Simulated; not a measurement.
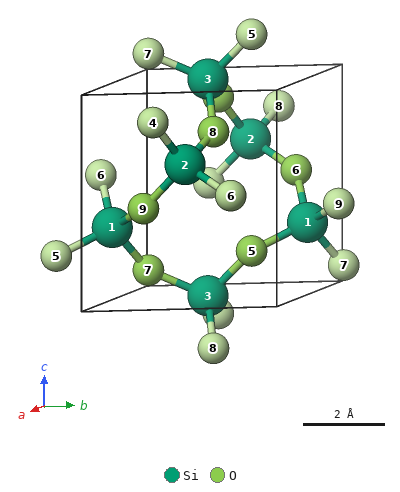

**Figure 1.** The starting structure (ball-and-stick view of the cell of the calculation, seen slightly off an axis; neighbours outside the cell are drawn fainter; atoms are numbered from 1 in the order of the input). Near neighbours in the crystal (not all of them lie inside the picture): Si has 4 O at 1.61 Å; O has 2 Si at 1.61 Å.

# Geometry relaxation, with input and output: SiO2 (part 1 of 2)

- system: SiO2 (P3₁21, 9 atoms in the cell)
- method: DFT RPBE, scalar-relativistic, plane waves, PAW, no spin polarisation

The structure derives from an entry of the Crystallography Open Database. Figures and captions count atoms from 1; the log counts them from 0 in places.

**What the program printed**
```
Engine: dft, x86_64-unknown-linux-gnu
Pseudopotentials: kind: paw
Pseudopotential: Si, paw, valence charge 4, recommended cutoff 420 eV (normal), Si.paw
Pseudopotential: O, paw, valence charge 6, recommended cutoff 420 eV (normal), O.paw
Functional definition: RPBE
  parameter kappa = 0.804
  parameter beta = 0.06672455060314922
  exchange = rpbe_x(kappa = kappa, mu = beta*pi^2/3)
  correlation = pbe_c(beta = beta)
Crystal: 9 atoms, lattice volume = 113.199 Å³
Basis set: ecut = 420 eV, 2209 PW (Γ), exchange–correlation on 72×72×80 points (8 copies of the dense FFT grid, shifted against one another)
Bands: 33, of which v1, the nominal top of the filled ones, is band 24 counted from 1 (23 counted from 0)
Symmetry: 6 space group operations
Space group: P3121 (ITA 152), of the structure as read, at distance tolerance 4.8e-5 Å
k-points: 24 of 144 (time reversal used)
Non-local potential: Si, projectors of the file, l = 0: 2, l = 1: 2, l = 2: 2
Non-local potential: O, projectors of the file, l = 0: 2, l = 1: 2, l = 2: 1
PAW form: soft (Blöchl's): semilocal exchange-correlation on the pseudo side does not see the compensation charge
PAW frozen core: Si, regenerated for the run's functional, and the local potential with it (the file was generated under x = pbe(κ = 0.804, μ = 0.2195149727645171), c = pbe(β = 0.06672455060314922))
PAW frozen core: O, regenerated for the run's functional, and the local potential with it (the file was generated under x = pbe(κ = 0.804, μ = 0.2195149727645171), c = pbe(β = 0.06672455060314922))
PAW one-centre angular grid: Si, 110 points (default); XC on 64 Gauss nodes
PAW one-centre angular grid: O, 110 points (default); XC on 64 Gauss nodes
Initial density: superposition of atomic densities (neutral atoms: chi_scale 0, normalization atom), corrected by the library's trained network
Initial wavefunctions: pseudopotential atomic-orbital guess
Functional: x = rpbe, c = pbe(β = 0.06672455060314922)
SCF iter   1: F=—  HF=-5341.826787 eV  |F-HF|=—  |Δ(HF+E_count)|=         —  Δρ=3.27e-3  dr2=9.76e-3  ethr=1.77e-3  ⟨swp⟩=6.8  Hψ=4385  notcnv=0  defer=6
preconditioner: auto → Resta (q_TF=auto, 2.365 Å⁻¹)  ε∞=3.0  [insulator: Δε(μ)=6.250 eV  Ē_g=17.260 eV  σ=0.100 eV  W_gap=1.00  n_scr=22 (ndim 8)  ℏωp=24.2 eV  f_vac=0.113  D(μ)=0.00/eV (n_scr^D=0)  ε∞_Penn≈3.0]
SCF iter   2: F=—  HF=-5341.827334 eV  |F-HF|=—  |Δ(HF+E_count)|=   5.47e-4  Δρ=1.70e-3  dr2=1.58e-3  ethr=2.03e-5  ⟨swp⟩=2.9  Hψ=1630  notcnv=0  defer=7
SCF iter   3: F=—  HF=-5341.828012 eV  |F-HF|=—  |Δ(HF+E_count)|=   6.78e-4  Δρ=4.77e-4  dr2=2.44e-4  ethr=3.30e-6  ⟨swp⟩=1.1  Hψ=763  notcnv=0  defer=7
SCF iter   4: F=—  HF=-5341.828104 eV  |F-HF|=—  |Δ(HF+E_count)|=   9.18e-5  Δρ=8.72e-5  dr2=9.72e-6  ethr=5.09e-7  ⟨swp⟩=2.9  Hψ=1407  notcnv=0  defer=7
SCF iter   5: F=—  HF=-5341.828098 eV  |F-HF|=—  |Δ(HF+E_count)|=   5.61e-6  Δρ=2.17e-5  dr2=4.95e-7  ethr=2.03e-8  ⟨swp⟩=2.0  Hψ=1231  notcnv=0  defer=7
SCF iter   6: F=-5341.828100 eV  HF=-5341.828099 eV  |F-HF|=6.47e-8  |Δ(HF+E_count)|=   9.95e-7  Δρ=3.73e-6  dr2=1.19e-8  ethr=2.08e-10  ⟨swp⟩=11.4  Hψ=3939  notcnv=0
SCF 1 converged in 6 iterations: F = -5341.828100 eV  dr2 = 1.19e-8
  greatest PAW one-centre occupation: 0.866 electrons in one spin orbital (limit 2), on the O atom at site 6 (counted from 0), in its partial waves of l = 0
relax step   1: F+E_penalty+E_count = -5341.82809951 eV  Δ(F+E_penalty+E_count) = +0.000e0 eV  max|allowed force component| = 4.576e-1 eV/Å  Δτ_max = 0.0000 Å  P = +10.596 GPa  Ω = 113.199 Å³  (6 SCF iters, dr2 threshold 1.00e-7 eV, accepted)
Crystal: 9 atoms, lattice volume = 116.560 Å³
Basis set: ecut = 420 eV, 2293 PW (Γ), exchange–correlation on 72×72×80 points (8 copies of the dense FFT grid, shifted against one another)
Initial density: handed on by an earlier stage of this run
Initial wavefunctions: those handed on with the density
iter 1 solved again at ethr=8.48e-5 eV; its pass at ethr=3.10e-3 eV (dr2=4.07e-2 eV) is discarded
SCF iter   1: F=—  HF=-5341.976425 eV  |F-HF|=—  |Δ(HF+E_count)|=         —  Δρ=6.20e-3  dr2=3.97e-2  ethr=8.48e-5  ⟨swp⟩=1.2  Hψ=3859  notcnv=0
preconditioner: auto → Resta (q_TF=auto, 2.353 Å⁻¹)  ε∞=3.0  [insulator: Δε(μ)=5.978 eV  Ē_g=16.945 eV  σ=0.100 eV  W_gap=1.00  n_scr=22 (ndim 8)  ℏωp=23.8 eV  f_vac=0.147  D(μ)=0.00/eV (n_scr^D=0)  ε∞_Penn≈3.0]
SCF iter   2: F=—  HF=-5341.965055 eV  |F-HF|=—  |Δ(HF+E_count)|=   1.14e-2  Δρ=2.11e-3  dr2=3.81e-3  ethr=8.27e-5  ⟨swp⟩=2.0  Hψ=1224  notcnv=0
SCF iter   3: F=—  HF=-5341.964480 eV  |F-HF|=—  |Δ(HF+E_count)|=   5.75e-4  Δρ=9.78e-4  dr2=1.10e-3  ethr=7.94e-6  ⟨swp⟩=1.0  Hψ=792  notcnv=0
SCF iter   4: F=—  HF=-5341.964489 eV  |F-HF|=—  |Δ(HF+E_count)|=   8.89e-6  Δρ=1.55e-4  dr2=1.96e-5  ethr=2.28e-6  ⟨swp⟩=3.0  Hψ=1563  notcnv=0
SCF iter   5: F=—  HF=-5341.964498 eV  |F-HF|=—  |Δ(HF+E_count)|=   8.34e-6  Δρ=2.48e-5  dr2=3.93e-7  ethr=1.87e-9  ⟨swp⟩=6.8  Hψ=4428  notcnv=0
SCF iter   6: F=-5341.964499 eV  HF=-5341.964498 eV  |F-HF|=1.39e-7  |Δ(HF+E_count)|=   8.35e-7  Δρ=5.48e-6  dr2=2.89e-8  ethr=8.19e-10  ⟨swp⟩=2.1  Hψ=2851  notcnv=0
SCF 2 converged in 6 iterations: F = -5341.964499 eV  dr2 = 2.89e-8
  greatest PAW one-centre occupation: 0.864 electrons in one spin orbital (limit 2), on the O atom at site 8 (counted from 0), in its partial waves of l = 0
relax step   2: F+E_penalty+E_count = -5341.96449857 eV  Δ(F+E_penalty+E_count) = -1.364e-1 eV  max|allowed force component| = 2.368e-1 eV/Å  Δτ_max = 0.0102 Å  P = +5.190 GPa  Ω = 116.560 Å³  energy of the carried Pulay correction = -1.104e-2 eV  (6 SCF iters, dr2 threshold 9.00e-7 eV, accepted)
Crystal: 9 atoms, lattice volume = 120.266 Å³
Basis set: ecut = 420 eV, 2389 PW (Γ), exchange–correlation on 72×72×80 points (8 copies of the dense FFT grid, shifted against one another)
iter 1 solved again at ethr=9.20e-5 eV; its pass at ethr=3.10e-3 eV (dr2=4.42e-2 eV) is discarded
SCF iter   1: F=—  HF=-5342.021115 eV  |F-HF|=—  |Δ(HF+E_count)|=         —  Δρ=6.41e-3  dr2=4.31e-2  ethr=9.20e-5  ⟨swp⟩=1.2  Hψ=3976  notcnv=0
preconditioner: auto → Resta (q_TF=auto, 2.341 Å⁻¹)  ε∞=3.0  [insulator: Δε(μ)=5.757 eV  Ē_g=16.680 eV  σ=0.100 eV  W_gap=1.00  n_scr=22 (ndim 8)  ℏωp=23.5 eV  f_vac=0.160  D(μ)=0.00/eV (n_scr^D=0)  ε∞_Penn≈3.0]
SCF iter   2: F=—  HF=-5342.009346 eV  |F-HF|=—  |Δ(HF+E_count)|=   1.18e-2  Δρ=2.37e-3  dr2=4.50e-3  ethr=8.98e-5  ⟨swp⟩=2.0  Hψ=1233  notcnv=0
SCF iter   3: F=—  HF=-5342.008768 eV  |F-HF|=—  |Δ(HF+E_count)|=   5.78e-4  Δρ=1.08e-3  dr2=1.26e-3  ethr=9.37e-6  ⟨swp⟩=1.0  Hψ=792  notcnv=0
SCF iter   4: F=—  HF=-5342.008800 eV  |F-HF|=—  |Δ(HF+E_count)|=   3.13e-5  Δρ=1.65e-4  dr2=2.21e-5  ethr=2.63e-6  ⟨swp⟩=3.0  Hψ=1540  notcnv=0
SCF iter   5: F=—  HF=-5342.008808 eV  |F-HF|=—  |Δ(HF+E_count)|=   8.00e-6  Δρ=2.64e-5  dr2=4.82e-7  ethr=1.87e-9  ⟨swp⟩=6.8  Hψ=4419  notcnv=0
SCF iter   6: F=-5342.008809 eV  HF=-5342.008809 eV  |F-HF|=1.29e-7  |Δ(HF+E_count)|=   8.32e-7  Δρ=5.42e-6  dr2=2.82e-8  ethr=1.00e-9  ⟨swp⟩=2.1  Hψ=2813  notcnv=0
SCF 3 converged in 6 iterations: F = -5342.008809 eV  dr2 = 2.82e-8
  greatest PAW one-centre occupation: 0.863 electrons in one spin orbital (limit 2), on the O atom at site 3 (counted from 0), in its partial waves of l = 0
relax step   3: F+E_penalty+E_count = -5342.00880878 eV  Δ(F+E_penalty+E_count) = -4.431e-2 eV  max|allowed force component| = 6.366e-2 eV/Å  Δτ_max = 0.0151 Å  P = +0.130 GPa  Ω = 120.266 Å³  energy of the carried Pulay correction = -2.284e-2 eV  (6 SCF iters, dr2 threshold 9.00e-7 eV, accepted)
Crystal: 9 atoms, lattice volume = 122.420 Å³
Basis set: ecut = 420 eV, 2449 PW (Γ), exchange–correlation on 72×72×80 points (8 copies of the dense FFT grid, shifted against one another)
iter 1 solved again at ethr=2.99e-4 eV; its pass at ethr=3.10e-3 eV (dr2=1.43e-1 eV) is discarded
SCF iter   1: F=—  HF=-5342.054733 eV  |F-HF|=—  |Δ(HF+E_count)|=         —  Δρ=1.36e-2  dr2=1.47e-1  ethr=2.99e-4  ⟨swp⟩=1.3  Hψ=4561  notcnv=0
preconditioner: auto → Resta (q_TF=auto, 2.334 Å⁻¹)  ε∞=2.9  [insulator: Δε(μ)=5.844 eV  Ē_g=16.783 eV  σ=0.100 eV  W_gap=1.00  n_scr=22 (ndim 8)  ℏωp=23.3 eV  f_vac=0.176  D(μ)=0.00/eV (n_scr^D=0)  ε∞_Penn≈2.9]
SCF iter   2: F=—  HF=-5342.022438 eV  |F-HF|=—  |Δ(HF+E_count)|=   3.23e-2  Δρ=7.24e-3  dr2=4.05e-2  ethr=2.99e-4  ⟨swp⟩=1.0  Hψ=792  notcnv=0
SCF iter   3: F=—  HF=-5342.015113 eV  |F-HF|=—  |Δ(HF+E_count)|=   7.33e-3  Δρ=1.13e-3  dr2=9.75e-4  ethr=8.43e-5  ⟨swp⟩=2.9  Hψ=1302  notcnv=0
SCF iter   4: F=—  HF=-5342.015271 eV  |F-HF|=—  |Δ(HF+E_count)|=   1.58e-4  Δρ=4.70e-4  dr2=1.87e-4  ethr=2.03e-6  ⟨swp⟩=2.0  Hψ=1293  notcnv=0
SCF iter   5: F=—  HF=-5342.015335 eV  |F-HF|=—  |Δ(HF+E_count)|=   6.36e-5  Δρ=1.05e-4  dr2=1.14e-5  ethr=3.89e-7  ⟨swp⟩=2.0  Hψ=1201  notcnv=0
SCF iter   6: F=-5342.015354 eV  HF=-5342.015353 eV  |F-HF|=3.59e-7  |Δ(HF+E_count)|=   1.84e-5  Δρ=1.08e-5  dr2=1.61e-7  ethr=5.28e-10  ⟨swp⟩=6.5  Hψ=4415  notcnv=0
SCF 4 converged in 6 iterations: F = -5342.015354 eV  dr2 = 1.61e-7
  greatest PAW one-centre occupation: 0.863 electrons in one spin orbital (limit 2), on the O atom at site 8 (counted from 0), in its partial waves of l = 0
relax step   4: F+E_penalty+E_count = -5342.01535374 eV  Δ(F+E_penalty+E_count) = -6.545e-3 eV  max|allowed force component| = 5.110e-2 eV/Å  Δτ_max = 0.0922 Å  P = +1.090 GPa  Ω = 122.420 Å³  energy of the carried Pulay correction = -2.953e-2 eV  (6 SCF iters, dr2 threshold 2.53e-7 eV, accepted)
Crystal: 9 atoms, lattice volume = 123.307 Å³
Basis set: ecut = 420 eV, 2461 PW (Γ), exchange–correlation on 72×72×80 points (8 copies of the dense FFT grid, shifted against one another)
iter 1 solved again at ethr=5.75e-6 eV; its pass at ethr=3.10e-3 eV (dr2=2.76e-3 eV) is discarded
SCF iter   1: F=—  HF=-5342.016695 eV  |F-HF|=—  |Δ(HF+E_count)|=         —  Δρ=1.57e-3  dr2=2.53e-3  ethr=5.75e-6  ⟨swp⟩=3.0  Hψ=3993  notcnv=0
preconditioner: auto → Resta (q_TF=auto, 2.331 Å⁻¹)  ε∞=2.9  [insulator: Δε(μ)=5.771 eV  Ē_g=16.697 eV  σ=0.100 eV  W_gap=1.00  n_scr=22 (ndim 8)  ℏωp=23.2 eV  f_vac=0.178  D(μ)=0.00/eV (n_scr^D=0)  ε∞_Penn≈2.9]
SCF iter   2: F=—  HF=-5342.016056 eV  |F-HF|=—  |Δ(HF+E_count)|=   6.39e-4  Δρ=6.58e-4  dr2=3.48e-4  ethr=5.27e-6  ⟨swp⟩=2.0  Hψ=1210  notcnv=0
SCF iter   3: F=—  HF=-5342.016043 eV  |F-HF|=—  |Δ(HF+E_count)|=   1.31e-5  Δρ=2.73e-4  dr2=8.00e-5  ethr=7.24e-7  ⟨swp⟩=1.5  Hψ=1021  notcnv=0
SCF iter   4: F=—  HF=-5342.016048 eV  |F-HF|=—  |Δ(HF+E_count)|=   4.98e-6  Δρ=4.44e-5  dr2=1.61e-6  ethr=1.67e-7  ⟨swp⟩=3.0  Hψ=1516  notcnv=0
SCF iter   5: F=-5342.016050 eV  HF=-5342.016050 eV  |F-HF|=9.55e-8  |Δ(HF+E_count)|=   2.38e-6  Δρ=5.47e-6  dr2=3.36e-8  ethr=1.87e-9  ⟨swp⟩=7.5  Hψ=3664  notcnv=0
SCF 5 converged in 5 iterations: F = -5342.016050 eV  dr2 = 3.36e-8
relax step   5: F+E_penalty+E_count = -5342.01605044 eV  Δ(F+E_penalty+E_count) = -6.967e-4 eV  max|allowed force component| = 3.046e-2 eV/Å  Δτ_max = 0.0055 Å  P = +0.019 GPa  Ω = 123.307 Å³  energy of the carried Pulay correction = -3.225e-2 eV  (5 SCF iters, dr2 threshold 9.00e-7 eV, accepted)
Initial wavefunctions: pseudopotential atomic-orbital guess (no wavefunctions were taken with the density)
iter 1 solved again at ethr=3.18e-7 eV; its pass at ethr=3.10e-3 eV (dr2=1.52e-4 eV) is discarded
SCF iter   1: F=—  HF=-5342.068075 eV  |F-HF|=—  |Δ(HF+E_count)|=         —  Δρ=8.85e-4  dr2=1.42e-4  ethr=3.18e-7  ⟨swp⟩=3.1  Hψ=6349  notcnv=0
preconditioner: auto → Resta (q_TF=auto, 2.331 Å⁻¹)  ε∞=2.9  [insulator: Δε(μ)=5.782 eV  Ē_g=16.707 eV  σ=0.100 eV  W_gap=1.00  n_scr=22 (ndim 8)  ℏωp=23.2 eV  f_vac=0.175  D(μ)=0.00/eV (n_scr^D=0)  ε∞_Penn≈2.9]
SCF iter   2: F=—  HF=-5342.070120 eV  |F-HF|=—  |Δ(HF+E_count)|=   2.04e-3  Δρ=4.14e-4  dr2=3.18e-5  ethr=2.95e-7  ⟨swp⟩=2.0  Hψ=1224  notcnv=0
SCF iter   3: F=—  HF=-5342.070824 eV  |F-HF|=—  |Δ(HF+E_count)|=   7.05e-4  Δρ=1.32e-4  dr2=2.66e-6  ethr=6.62e-8  ⟨swp⟩=2.0  Hψ=1205  notcnv=0
SCF iter   4: F=—  HF=-5342.070884 eV  |F-HF|=—  |Δ(HF+E_count)|=   5.96e-5  Δρ=7.68e-6  dr2=2.65e-8  ethr=5.55e-9  ⟨swp⟩=2.0  Hψ=1368  notcnv=0
SCF iter   5: F=-5342.070884 eV  HF=-5342.070884 eV  |F-HF|=6.78e-10  |Δ(HF+E_count)|=   1.13e-7  Δρ=8.25e-7  dr2=7.28e-10  ethr=1.87e-11  ⟨swp⟩=8.1  Hψ=3540  notcnv=0
SCF 6 converged in 5 iterations: F = -5342.070884 eV  dr2 = 7.28e-10
  greatest PAW one-centre occupation: 0.862 electrons in one spin orbital (limit 2), on the O atom at site 6 (counted from 0), in its partial waves of l = 0
relax step   6: F+E_penalty+E_count = -5342.07088382 eV  Δ(F+E_penalty+E_count) = -5.483e-2 eV  max|allowed force component| = 3.039e-2 eV/Å  Δτ_max = 0.0000 Å  P = +0.790 GPa  Ω = 123.307 Å³  stress off target by 8.32e-1 GPa  SCF on the basis re-selected at this cell (its energy is not comparable with the rows above)  (5 SCF iters)
basis re-selected at this cell: Δ(F+E_penalty+E_count) = -5.483e-2 eV, ΔP = +0.771 GPa vs the last step (what re-selecting the basis moved, of the pressure what is left beyond the Pulay correction that the steps carried, after the strain that the cell walked since its last selection, with what the two solves' SCF thresholds leave and, on support functions, any second-order correction that the steps lacked; it is no measure of the basis error at this ecutwfc). This SCF's stress stands 8.32e-1 GPa from its target on what of the cell is left free (relax.cell.stress_tol is 5.00e-1 GPa) and its largest allowed force component is 3.04e-2 eV/Å (relax.f_tol is 5.00e-2 eV/Å): not within both, so this SCF does not close the relaxation
Crystal: 9 atoms, lattice volume = 124.921 Å³
iter 1 solved again at ethr=4.91e-5 eV; its pass at ethr=3.10e-3 eV (dr2=2.36e-2 eV) is discarded
SCF iter   1: F=—  HF=-5342.076792 eV  |F-HF|=—  |Δ(HF+E_count)|=         —  Δρ=5.47e-3  dr2=2.45e-2  ethr=4.91e-5  ⟨swp⟩=1.2  Hψ=4142  notcnv=0
preconditioner: auto → Resta (q_TF=auto, 2.326 Å⁻¹)  ε∞=2.9  [insulator: Δε(μ)=5.721 eV  Ē_g=16.655 eV  σ=0.100 eV  W_gap=1.00  n_scr=22 (ndim 8)  ℏωp=23.0 eV  f_vac=0.189  D(μ)=0.00/eV (n_scr^D=0)  ε∞_Penn≈2.9]
SCF iter   2: F=—  HF=-5342.071492 eV  |F-HF|=—  |Δ(HF+E_count)|=   5.30e-3  Δρ=2.94e-3  dr2=6.50e-3  ethr=4.91e-5  ⟨swp⟩=1.6  Hψ=1060  notcnv=0
SCF iter   3: F=—  HF=-5342.070539 eV  |F-HF|=—  |Δ(HF+E_count)|=   9.53e-4  Δρ=6.93e-4  dr2=4.12e-4  ethr=1.35e-5  ⟨swp⟩=2.6  Hψ=1247  notcnv=0
SCF iter   4: F=—  HF=-5342.070497 eV  |F-HF|=—  |Δ(HF+E_count)|=   4.20e-5  Δρ=1.92e-4  dr2=2.49e-5  ethr=8.59e-7  ⟨swp⟩=2.0  Hψ=1224  notcnv=0
SCF iter   5: F=—  HF=-5342.070521 eV  |F-HF|=—  |Δ(HF+E_count)|=   2.38e-5  Δρ=3.70e-5  dr2=1.24e-6  ethr=5.18e-8  ⟨swp⟩=2.0  Hψ=1150  notcnv=0
SCF iter   6: F=-5342.070524 eV  HF=-5342.070524 eV  |F-HF|=3.19e-8  |Δ(HF+E_count)|=   2.90e-6  Δρ=3.41e-6  dr2=1.17e-8  ethr=1.87e-9  ⟨swp⟩=7.5  Hψ=3746  notcnv=0
SCF 7 converged in 6 iterations: F = -5342.070524 eV  dr2 = 1.17e-8
  greatest PAW one-centre occupation: 0.862 electrons in one spin orbital (limit 2), on the O atom at site 8 (counted from 0), in its partial waves of l = 0
relax step   7: F+E_penalty+E_count = -5342.07052415 eV  Δ(F+E_penalty+E_count) = +3.597e-4 eV  max|allowed force component| = 1.521e-2 eV/Å  Δτ_max = 0.0367 Å  P = +0.134 GPa  Ω = 124.921 Å³  energy of the carried Pulay correction = -5.291e-3 eV  (6 SCF iters, dr2 threshold 9.00e-7 eV, accepted)
iter 1 solved again at ethr=7.91e-8 eV; its pass at ethr=3.10e-3 eV (dr2=3.80e-5 eV) is discarded
SCF iter   1: F=—  HF=-5342.075252 eV  |F-HF|=—  |Δ(HF+E_count)|=         —  Δρ=1.36e-4  dr2=2.09e-6  ethr=7.91e-8  ⟨swp⟩=3.2  Hψ=6492  notcnv=0
preconditioner: auto → Resta (q_TF=auto, 2.326 Å⁻¹)  ε∞=2.9  [insulator: Δε(μ)=5.731 eV  Ē_g=16.661 eV  σ=0.100 eV  W_gap=1.00  n_scr=22 (ndim 8)  ℏωp=23.0 eV  f_vac=0.186  D(μ)=0.00/eV (n_scr^D=0)  ε∞_Penn≈2.9]
SCF iter   2: F=—  HF=-5342.075795 eV  |F-HF|=—  |Δ(HF+E_count)|=   5.43e-4  Δρ=6.63e-5  dr2=5.21e-7  ethr=4.35e-9  ⟨swp⟩=2.0  Hψ=1361  notcnv=0
SCF iter   3: F=—  HF=-5342.075971 eV  |F-HF|=—  |Δ(HF+E_count)|=   1.76e-4  Δρ=1.80e-5  dr2=4.31e-8  ethr=1.09e-9  ⟨swp⟩=2.0  Hψ=1223  notcnv=0
SCF iter   4: F=-5342.075981 eV  HF=-5342.075981 eV  |F-HF|=1.29e-8  |Δ(HF+E_count)|=   1.05e-5  Δρ=1.07e-6  dr2=5.61e-10  ethr=1.87e-11  ⟨swp⟩=8.1  Hψ=3660  notcnv=0
SCF 8 converged in 4 iterations: F = -5342.075981 eV  dr2 = 5.61e-10
relax step   8: F+E_penalty+E_count = -5342.07598129 eV  Δ(F+E_penalty+E_count) = -5.457e-3 eV  max|allowed force component| = 1.522e-2 eV/Å  Δτ_max = 0.0000 Å  P = +0.159 GPa  Ω = 124.921 Å³  stress off target by 1.83e-1 GPa  SCF on the basis re-selected at this cell (its energy is not comparable with the rows above)  (4 SCF iters)
```

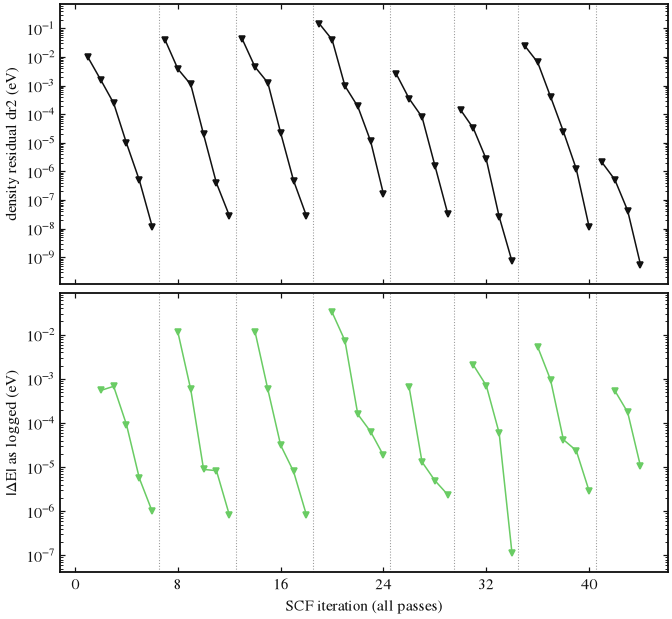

**Figure 2.** Convergence of the self-consistent field: density residual dr2 and size of the energy change against the SCF iteration. The dotted lines part the SCF passes of the relaxation: geometry steps, rejected trials and re-solves on a re-selected basis. The 8 passes take 4 to 6 iterations each, 44 in all.

Timing: the RPBE cell relaxation behind this (9 atoms in its input) needed 20 s of wall time on 2 threads of Intel Xeon 6975P-C (Granite Rapids), with a peak memory of 0.44 GiB. The command was `dft run input.yaml --threads 2 --pin off --max-ram 5120MiB --backend cpu --events-out ev --progress --plain --runs-dir out`. The host was shared, so the time is rough. The program was a development build.
